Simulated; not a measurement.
# Te2Mo (layers cut from the bulk crystal): converging the G0W0 gap

Aim: see how the G0W0 gap of Te2Mo (layers cut from the bulk crystal) on PBEsol moves with empty bands and screening cutoff, and what each rung costs.

Program: an electronic-structure code. Level of theory: G0W0 on PBEsol, plane waves, PAW; PAW set soft_1. Results are calculated unless marked as measured.

### Step 1. Starting point

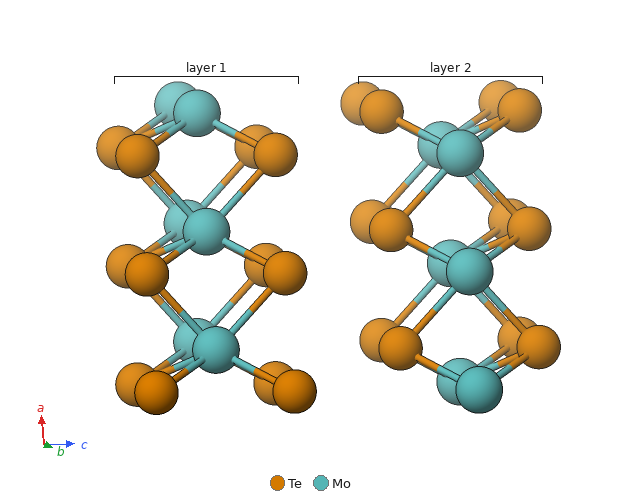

The cell as given, from the side, with the c axis across the page (tellurium orange, molybdenum teal). 3×2×1 cells are drawn.

The cell holds 6 atoms: 4 Te and 2 Mo. Cell: a = 3.439 Å, b = 3.439 Å, c = 43.800 Å, α = 90.0°, β = 90.0°, γ = 120.0°. It derives from Te2Mo. Regions: layer 1, 3 atoms (2 Te and 1 Mo); layer 2, 3 atoms (2 Te and 1 Mo). Vacuum lies along c.

The structure was relaxed with PBEsol-D3(BJ). The runs that relaxed it are not among those shown. Spin-orbit coupling is left out unless a step names it. The Coulomb interaction is cut off across the vacuum.

### Step 2. 238 empty bands, screening to 38 eV

Now the one-shot GW correction: screening in the RPA, then the self-energy of the levels asked for. This step takes PAW set soft_1 files.

input.yaml reads:

```yaml
crystal:
  lattice:
    - [3.4390311384, 0.0, 0.0]
    - [-1.7195155692, 2.9782883303, 0.0]
    - [0.0, 0.0, 43.8]
  atoms:
    - { symbol: Te, position: [0.3333333333, 0.6666666667, 0.3824154895] }
    - { symbol: Mo, position: [0.6666666667, 0.3333333333, 0.4238373024] }
    - { symbol: Te, position: [0.3333333333, 0.6666666667, 0.4653428773] }
    - { symbol: Te, position: [0.6666666667, 0.3333333333, 0.5346571227] }
    - { symbol: Mo, position: [0.3333333333, 0.6666666667, 0.5761626976] }
    - { symbol: Te, position: [0.6666666667, 0.3333333333, 0.6175845105] }
  periodic: [true, true, false]
kpoints:
  mp_grid: { grid: [6, 6, 1] }
hamiltonian:
  xc: pbesol
  pseudopotentials: { kind: paw, paw: { folder: soft_1 }, xc_functional: pbe }
scf:
  occupations: { method: fixed }
gw:
  n_empty_bands: 238
  ecut_chi: 38
  qp_bands: [v2, c2]
  qp_kpoints: band_edges
  screening: { model: contour_deformation }
```

Launch:

```sh
> dft run input.yaml --threads 2 --pin off --max-ram 73728MiB --backend cuda --events-out ev --progress --plain --runs-dir out --devices 1 --max-vram 13GiB
```

Numbers of over 12 decimals in the logs are rounded to 6 here.

The program printed:

```text
GPUs: using 1 of 1 available (devices: 1).
Engine: dft, x86_64-unknown-linux-gnu
Pseudopotentials: kind: paw
Pseudopotential: Te, paw, valence charge 16, recommended cutoff 420 eV (normal), soft_1/Te.paw
Pseudopotential: Mo, paw, valence charge 14, recommended cutoff 420 eV (normal), soft_1/Mo.paw
Functional definition: PBEsol
  exchange = pbesol_x
  correlation = pbesol_c
device memory: the entry about to start is reckoned to put 3.3 GiB on a device that reports 31.0 GiB free (of which the cap on the GPU budget leaves the run 13.0 GiB)
GPU FFT provider: cuFFT
GPU libraries: cuBLAS 13.8.2, cuFFT 12.4.0, cuSOLVER 12.3.4
Crystal: 6 atoms, lattice volume = 448.618 Å³
Basis set: ecut = 420 eV, 8715 PW (Γ)
Bands: 56, of which v1, the nominal top of the filled ones, is band 46 counted from 1 (45 counted from 0)
Symmetry: 12 space group operations
Space group: P-3m1 (ITA 164), of the structure as read, at distance tolerance 7.7e-5 Å
k-points: 7 of 36
Non-local potential: Te, projectors of the file, l = 0: 2, l = 1: 2, l = 2: 2, l = 3: 1
Non-local potential: Mo, projectors of the file, l = 0: 3, l = 1: 2, l = 2: 2, l = 3: 1
PAW form: soft (Blöchl's): semilocal exchange-correlation on the pseudo side does not see the compensation charge
PAW frozen core: Te, regenerated for the run's functional, and the local potential with it (the file was generated under x = pbe(κ = 0.804, μ = 0.219515), c = pbe(β = 0.066725))
PAW frozen core: Mo, regenerated for the run's functional, and the local potential with it (the file was generated under x = pbe(κ = 0.804, μ = 0.219515), c = pbe(β = 0.066725))
PAW one-centre angular grid: Te, 590 points (default); XC on 64 Gauss nodes
PAW one-centre angular grid: Mo, 590 points (default); XC on 64 Gauss nodes
Initial density: superposition of atomic densities (neutral atoms: chi_scale 0, normalization atom)
Initial wavefunctions: pseudopotential atomic-orbital guess
GPU buffer pool allocated for 172800 grid points (all kernels)
GPU transforms: local potential and band sums: pruned to the plane-wave sphere, on 24×24×300
Functional: x = pbesol(κ = 0.804, μ = 0.123457), c = pbesol(β = 0.046)
SCF iter   1: F=—  HF=-37404.363949 eV  |F-HF|=—  |Δ(HF+E_count)|=         —  Δρ=2.78e-2  dr2=4.62e0  ethr=3.10e-3  ⟨swp⟩=7.0  Hψ=1720  notcnv=0  defer=50
preconditioner: auto → Resta (q_TF=auto, 2.095 Å⁻¹)  ε∞=2.7  [insulator: Δε(μ)=0.834 eV  Ē_g=8.003 eV  n_scr=28 (ndim 8)  ℏωp=10.5 eV  f_vac=0.672  ε∞_Penn≈2.7  vacuum switching on, ρ_ref=4.6e-3 e/Å³]
SCF iter   2: F=—  HF=-37403.327141 eV  |F-HF|=—  |Δ(HF+E_count)|=    1.04e0  Δρ=1.24e-2  dr2=2.65e0  ethr=3.10e-3  ⟨swp⟩=3.7  Hψ=799  notcnv=0  defer=51
SCF iter   3: F=—  HF=-37403.109492 eV  |F-HF|=—  |Δ(HF+E_count)|=   2.18e-1  Δρ=1.07e-2  dr2=9.85e-1  ethr=2.88e-3  ⟨swp⟩=3.4  Hψ=550  notcnv=0  defer=54
SCF iter   4: F=—  HF=-37402.981733 eV  |F-HF|=—  |Δ(HF+E_count)|=   1.28e-1  Δρ=3.74e-3  dr2=7.83e-2  ethr=1.07e-3  ⟨swp⟩=2.7  Hψ=568  notcnv=0  defer=52
SCF iter   5: F=—  HF=-37402.980871 eV  |F-HF|=—  |Δ(HF+E_count)|=   8.61e-4  Δρ=1.22e-3  dr2=1.37e-2  ethr=8.51e-5  ⟨swp⟩=3.7  Hψ=768  notcnv=0  defer=56
SCF iter   6: F=—  HF=-37402.980028 eV  |F-HF|=—  |Δ(HF+E_count)|=   8.43e-4  Δρ=6.42e-4  dr2=9.62e-3  ethr=1.49e-5  ⟨swp⟩=3.7  Hψ=590  notcnv=0  defer=56
SCF iter   7: F=—  HF=-37402.979202 eV  |F-HF|=—  |Δ(HF+E_count)|=   8.26e-4  Δρ=3.19e-4  dr2=3.88e-4  ethr=1.05e-5  ⟨swp⟩=3.0  Hψ=550  notcnv=0  defer=56
SCF iter   8: F=—  HF=-37402.979190 eV  |F-HF|=—  |Δ(HF+E_count)|=   1.12e-5  Δρ=9.24e-5  dr2=6.97e-5  ethr=4.22e-7  ⟨swp⟩=4.6  Hψ=1008  notcnv=0  defer=54
SCF iter   9: F=—  HF=-37402.979190 eV  |F-HF|=—  |Δ(HF+E_count)|=   4.49e-8  Δρ=5.86e-5  dr2=2.09e-5  ethr=7.58e-8  ⟨swp⟩=4.1  Hψ=919  notcnv=0  defer=50
SCF iter  10: F=—  HF=-37402.979187 eV  |F-HF|=—  |Δ(HF+E_count)|=   3.50e-6  Δρ=8.00e-6  dr2=5.90e-7  ethr=2.28e-8  ⟨swp⟩=3.1  Hψ=688  notcnv=0  defer=47
SCF iter  11: F=—  HF=-37402.979187 eV  |F-HF|=—  |Δ(HF+E_count)|=   3.00e-8  Δρ=5.27e-6  dr2=2.25e-7  ethr=6.41e-10  ⟨swp⟩=3.6  Hψ=871  notcnv=0  defer=46
SCF iter  12: F=-37402.979187 eV  HF=-37402.979187 eV  |F-HF|=1.21e-9  |Δ(HF+E_count)|=   3.71e-8  Δρ=4.85e-7  dr2=2.60e-9  ethr=1.09e-10  ⟨swp⟩=23.4  Hψ=2311  notcnv=0
SCF 1 converged in 12 iterations: F = -37402.979187 eV  dr2 = 2.60e-9
  greatest PAW one-centre occupation: 0.998 electrons in one spin orbital (limit 2), on the Mo atom at site 4 (counted from 0), in its partial waves of l = 0
device memory: the entry about to start is reckoned to put 3.9 GiB (of the 4.0 GiB reckoned in all, the device holds 0.1 GiB already) on a device that reports 34.9 GiB free (of which the cap on the GPU budget leaves the run 12.9 GiB)
NSCF: frozen V_eff on 7 k-points
the band table was solved once the SCF had ended and its energy, with any forces and stress, was formed, with the checks that follow a solve (2178 applications of the Hamiltonian). They found nothing against the state; the energy, forces and stress were not computed again (output.eigenvalues in the input reference)
device memory: the entry about to start is reckoned to put 3.5 GiB on a device that reports 35.9 GiB free (of which the cap on the GPU budget leaves the run 13.0 GiB)
NSCF: frozen V_eff on 7 k-points
G₀W₀ screening: q 1/7
[... further progress lines ...]
SCF converged after 12 iterations
Free energy (F): -37402.979187 eV
Harris-Foulkes:  -37402.979187 eV  (|F-HF|=1.21e-9)
Internal energy: -37402.979187 eV  (E = F + TS)
E sigma→0 (E₀):  -37402.979187 eV
Fermi energy:    -4.584447 eV
--- Per-component energies (eV) ---
  E_band       = -2725.294693
  E_kinetic    = 1543.510311
  E_local      = -508244.844667  (includes V_loc(G=0)·N_el)
  E_nonlocal   = 579.032582
  E_hartree    = 253080.163817
  E_xc         = -839.660379
  E_vxc        = -850.306175  (∫ρ·V_xc dr)
  E_paw        = -24687.136772  (= ΣΔE_a)
  E_vpaw       = -1912.994720  (= ΣTr[D̂ρ^β])
  E_aug_tail   = 0.000444  (compensation charges beyond the density's cutoff)
  E_ewald      = 241164.037632
  E_core_change = 1.917845  (= ΣΔE_core)
  E_smearing   = -0.000000  (= −TS)
  E_closure    = -0.000000  (closes the sum)
  Σ components = -37402.979187   (vs F -37402.979187, Δ=0.00e0)
--- Band table (eV; the first three rows and the last of 7) ---
  k-point 0: bands = [... 42 lower, -5.6634, -5.6308, -5.6308, -4.5844, -1.6002 (-1.6002°), -1.6002 (-1.6002°), -1.4180 (-1.4180°), -1.4180 (-1.4180°), ... 6 higher]
  k-point 1: bands = [... 42 lower, -5.9241, -5.6843, -5.6573, -5.0453, -2.7769, -2.6587, -2.4678, -2.3252, ... 6 higher]
  k-point 2: bands = [... 42 lower, -6.0455, -5.8759, -5.4423, -5.3024, -3.4841, -3.1608, -3.0699, -2.8455, ... 6 higher]
  k-point 6: bands = [... 42 lower, -6.7025, -6.7025, -5.0390, -4.8097, -3.5501, -3.5501, -3.5193, -2.7920, ... 6 higher]
  ° read free of the cell's end (the report's vacuum.weakly_bound_levels)
--- G₀W₀: contour deformation, 7 samples at zero and on the imaginary axis and 1 off it, 36 q-points, 238 empty bands' worth ---
  eigenvalues of the whole cell's RPA ε∞ on this k-mesh (on a slab, of 1 + 4πα/V) = 1.2819, 7.0963, 7.0963; static W/v taken at q = 0 is 0.287725
  bands read: the sum over 284 bands ends inside a degenerate multiplet in 1 slot, whose members it reads at an even weight; the widest, k=0: bands 284 to 285 (counted from 1) at 1/2 each
  gw.qp_kpoints: band_edges: 7 of 7 stored k-points solved, in 1 pass; an edge of the gap read off the rows below is read off those points alone
    ik  band        ε_KS         Σx   Σc(E_QP)       V_xc       Z   E_QP_lin       E_QP  E_QP is
     0    45     -5.6308   -19.9497     1.3441   -19.2488  0.7253    -4.9966    -4.9877  root
     0    46     -4.5844   -18.0247     0.8337   -17.7180  0.7410    -4.0621    -4.0574  root
     0    47     -1.6002   -12.6961    -3.4924   -17.0485  0.7264    -0.7125    -0.7403  root
     0    48     -1.6002   -12.6961    -3.4924   -17.0485  0.7264    -0.7125    -0.7403  root
     1    45     -5.6573   -17.6794     1.4326   -16.6144  0.7223    -5.2933    -5.2898  root
     1    46     -5.0453   -17.5014     1.1609   -16.7702  0.7433    -4.6194    -4.6156  root
     1    47     -2.7769   -12.7942    -3.4205   -17.0344  0.7258    -1.9283    -1.9572  root
     1    48     -2.6587   -12.8326    -3.4654   -17.1378  0.7240    -1.7871    -1.8190  root
     2    45     -5.4423   -18.0070     1.5087   -16.9165  0.7300    -5.0286    -5.0242  root
     2    46     -5.3024   -18.2888     1.3807   -17.3817  0.7299    -4.8341    -4.8288  root
     2    47     -3.4841   -13.9815    -3.4761   -18.3464  0.7222    -2.5625    -2.5953  root
     2    48     -3.1608   -13.7395    -3.6304   -18.2546  0.7178    -2.2380    -2.2760  root
     3    45     -5.1416   -16.5674     1.4214   -15.4391  0.7488    -4.8506    -4.8486  root
     3    46     -4.8565   -16.8676     1.2914   -15.9421  0.7514    -4.4934    -4.4906  root
     3    47     -3.2511   -16.2791    -3.6637   -21.0071  0.7039    -2.1297    -2.1868  root
     3    48     -3.2045   -16.0397    -3.6977   -20.7882  0.7045    -2.0967    -2.1537  root
     4    45     -5.4817   -18.8634     1.4207   -17.9549  0.7140    -4.9764    -4.9695  root
     4    46     -5.3300   -19.0377     1.3413   -18.2482  0.7183    -4.7856    -4.7783  root
     4    47     -3.8300   -13.2914    -2.9763   -17.0695  0.7361    -3.0082    -3.0281  root
     4    48     -3.3542   -13.2666    -3.2667   -17.3854  0.7295    -2.4719    -2.5021  root
     5    45     -5.2686   -17.5814     1.0758   -16.9542  0.7213    -4.8247    -4.8200  root
     5    46     -5.0822   -17.9171     1.0056   -17.4176  0.7240    -4.5815    -4.5761  root
     5    47     -3.5449   -14.3484    -3.3175   -18.5588  0.7228    -2.6204    -2.6519  root
     5    48     -3.1346   -14.7911    -3.6305   -19.3613  0.7103    -2.1495    -2.1949  root
     6    45     -5.0390   -17.7370     0.7909   -17.4480  0.7176    -4.5423    -4.5371  root
     6    46     -4.8097   -18.2285     0.6576   -18.1615  0.7181    -4.2252    -4.2191  root
     6    47     -3.5501   -15.3228    -3.5426   -19.8561  0.7126    -2.5163    -2.5594  root
     6    48     -3.5501   -15.3228    -3.5426   -19.8561  0.7126    -2.5163    -2.5594  root
```

Run time: 21 s. Hardware: 1 × NVIDIA H100 80GB HBM3 (shared by 6 runs) with 2 threads of AMD EPYC 7R13 (Zen 3), shared host; peak memory 1.6 GiB.

Numbers from this step:

- bands summed: 284
- plane waves in the screening matrix: 243
- q-points in the mesh: 36
- G0W0 gap on the mesh: 1.029 eV
- k of the valence top: 0, 0, 0
- k of the conduction bottom: 0.1667, 0.1667, 0
- starting gap on the mesh: 0.7545 eV
- Z at the valence top: 0.7410
- Z at the conduction bottom: 0.7361
- least direct G0W0 gap on the computed points: 1.660 eV

The gap on the mesh goes from 0.75 eV to 1.03 eV, a correction of +0.27 eV. Between the two edge states, bare exchange in place of the xc potential would open the gap by 4.08 eV, and correlation takes back 3.81 eV.

### Step 3. 596 empty bands, screening to 70 eV

Another rung: the empty bands reach about as high as the screening cutoff, so the two stay in balance.

input.yaml, as its differences from that of step 2:

```diff
@@ -20,5 +20,6 @@
   occupations: { method: fixed }
+  convergence: { dr2_threshold: 1.0e-10 }
 gw:
-  n_empty_bands: 238
-  ecut_chi: 38
+  n_empty_bands: 596
+  ecut_chi: 70.0
   qp_bands: [v2, c2]
```

The program printed:

```text
GPUs: using 1 of 1 available (devices: 1).
[...]
GPU FFT provider: cuFFT
GPU libraries: cuBLAS 13.8.2, cuFFT 12.4.0, cuSOLVER 12.3.4
Crystal: 6 atoms, lattice volume = 448.618 Å³
Basis set: ecut = 420 eV, 8715 PW (Γ)
Bands: 56, of which v1, the nominal top of the filled ones, is band 46 counted from 1 (45 counted from 0)
[... 1 set-up line as in the run before ...]
[...]
k-points: 7 of 36
[...]
GPU buffer pool allocated for 172800 grid points (all kernels)
[...]
SCF iter   1: F=—  HF=-37404.363949 eV  |F-HF|=—  |Δ(HF+E_count)|=         —  Δρ=2.78e-2  dr2=4.62e0  ethr=3.10e-3  ⟨swp⟩=7.0  Hψ=1720  notcnv=0  defer=50
[...]
SCF iter  14: F=-37402.979187 eV  HF=-37402.979187 eV  |F-HF|=5.75e-10  |Δ(HF+E_count)|=  2.76e-10  Δρ=6.81e-8  dr2=6.60e-11  ethr=1.00e-12  ⟨swp⟩=24.4  Hψ=2497  notcnv=0
SCF 1 converged in 14 iterations: F = -37402.979187 eV  dr2 = 6.60e-11
[...]
NSCF: frozen V_eff on 7 k-points
[...]
G₀W₀ screening: q 1/7
[... further progress lines ...]
SCF converged after 14 iterations
Free energy (F): -37402.979187 eV
[...]
Internal energy: -37402.979187 eV  (E = F + TS)
E sigma→0 (E₀):  -37402.979187 eV
Fermi energy:    -4.584374 eV
[...]
--- Band table (eV; the first three rows and the last of 7) ---
  k-point 0: bands = [... 42 lower, -5.6633, -5.6307, -5.6307, -4.5844, -1.6001 (-1.6001°), -1.6001 (-1.6001°), -1.4179 (-1.4179°), -1.4179 (-1.4179°), ... 6 higher]
  k-point 1: bands = [... 42 lower, -5.9240, -5.6842, -5.6573, -5.0452, -2.7769, -2.6587, -2.4677, -2.3251, ... 6 higher]
  k-point 2: bands = [... 42 lower, -6.0454, -5.8758, -5.4423, -5.3023, -3.4840, -3.1607, -3.0699, -2.8454, ... 6 higher]
  k-point 6: bands = [... 42 lower, -6.7024, -6.7024, -5.0389, -4.8096, -3.5500, -3.5500, -3.5193, -2.7919, ... 6 higher]
  ° read free of the cell's end (the report's vacuum.weakly_bound_levels)
[...]
0    45     -5.6307   -19.9497     0.9747   -19.2488  0.7178    -5.3588    -5.3570  root
     0    46     -4.5844   -18.0247     0.4551   -17.7180  0.7339    -4.4364    -4.4360  root
     0    47     -1.6001   -12.6961    -3.8720   -17.0485  0.7186    -1.1115    -1.1199  root
     0    48     -1.6001   -12.6961    -3.8720   -17.0485  0.7186    -1.1115    -1.1199  root
     1    45     -5.6573   -17.6794     1.1204   -16.6144  0.7153    -5.6020    -5.6019  root
     1    46     -5.0452   -17.5014     0.7976   -16.7702  0.7368    -4.9789    -4.9787  root
     1    47     -2.7769   -12.7942    -3.7532   -17.0344  0.7183    -2.2793    -2.2899  root
     1    48     -2.6587   -12.8326    -3.7954   -17.1378  0.7163    -2.1379    -2.1489  root
[...]
6    45     -5.0389   -17.7370     0.4808   -17.4480  0.7106    -4.8480    -4.8471  root
     6    46     -4.8096   -18.2285     0.3238   -18.1615  0.7106    -4.5541    -4.5528  root
     6    47     -3.5500   -15.3228    -3.8789   -19.8561  0.7042    -2.8794    -2.8956  root
     6    48     -3.5500   -15.3228    -3.8789   -19.8561  0.7042    -2.8794    -2.8956  root
```

The job ended after 47 s (1 × NVIDIA H100 80GB HBM3 (shared by 6 runs) with 2 threads; peak memory 2.4 GiB).

Numbers from this step:

- bands summed: 642
- plane waves in the screening matrix: 629
- q-points in the mesh: 36
- G0W0 gap on the mesh: 1.100 eV
- k of the valence top: 0, 0, 0
- k of the conduction bottom: 0.1667, 0.1667, 0
- starting gap on the mesh: 0.7545 eV
- Z at the valence top: 0.7339
- Z at the conduction bottom: 0.7294
- least direct G0W0 gap on the computed points: 1.657 eV

Against the run with 6×6×1 mesh, 238 empty bands, screening to 38 eV, PAW set soft_1 files, the gap moves by +0.07 eV.

### Step 4. Side by side

Times are wall times on 1 × NVIDIA H100 80GB HBM3 (shared by 6 runs) with 2 threads of AMD EPYC 7R13 (Zen 3), shared host, good to a factor of about two.

```csv
mesh,files,frequency,bands summed,cutoff (eV),start (eV),G0W0 (eV),time,host memory (GiB)
6×6×1,PAW set soft_1,contour deformation,284,38,0.754,1.029,21 s,1.6
6×6×1,PAW set soft_1,contour deformation,642,70,0.754,1.100,47 s,2.4
```

The parts of the quasiparticle energy at the two band edges (eV; QP = start + Σx + Σc − Vxc):

```csv
run,edge,start,Σx,Σc,Vxc,Z,QP
284 bands,valence top,-4.58,-18.02,0.83,-17.72,0.74,-4.06
284 bands,conduction bottom,-3.83,-13.29,-2.98,-17.07,0.74,-3.03
642 bands,valence top,-4.58,-18.02,0.46,-17.72,0.73,-4.44
642 bands,conduction bottom,-3.83,-13.29,-3.28,-17.07,0.73,-3.34
```

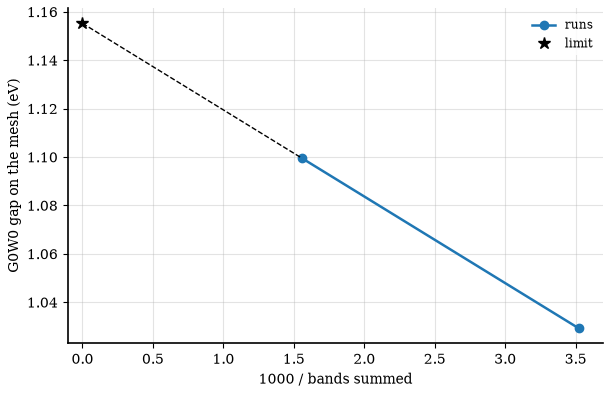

The gap against one over the number of bands; the dashed line carries the two highest rungs to the limit.

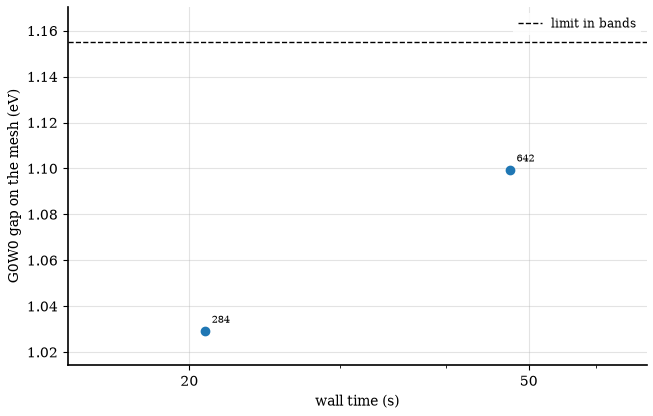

Result against wall time.

### Step 5. Results

| Quantity | Value |
| --- | --- |
| 284 bands, 38 eV | 1.029 eV |
| 642 bands, 70 eV | 1.100 eV |
| estimated limit in bands and cutoff | 1.16 eV |
| mesh and start | 6×6×1, PBEsol |

**Reading.** A line in one over the bands through the two rungs gives 1.16 eV, +0.06 eV from the top rung; with two points alone it is an unchecked estimate. The rungs stand 0.13 eV (284 bands) and 0.06 eV (642 bands) from it. From 284 to 642 bands the gap moves by +0.07 eV while the time grows 2.3-fold. Σc changes by −0.38 eV at the valence top and −0.31 eV at the conduction bottom, so the levels themselves move more than the gap between them. The 6×6×1 mesh misses a band edge: over a band path and its finer mesh (run apart) the PBEsol gap is 0.65 eV, so the G0W0 gap over the zone may lie about 0.11 eV below its value on the mesh. The mesh in the plane is coarse for a sheet; gap and any exciton binding can still move on denser ones. The many-body steps are scalar-relativistic: spin-orbit coupling is not in them.

[Paths, hosts, dates, memory and timing lines, banners, echoed tables and standing remarks are left out of the program output.]

[Logs are printed without paths, hosts, clocks, repeated set-up lines and the standing remarks that a program may print on its own settings, such as how far it seeks lower states.]

[Runs of the session that timed out or met a known fault of the program may be left out.]

[Cells called generated may have been cut or substituted from an entry of the Crystallography Open Database or the Materials Project.]

[Hosts, paths, dates, database ids (printed as entryN), source tags and the programs' standing remarks are cut or masked in the printed files.]
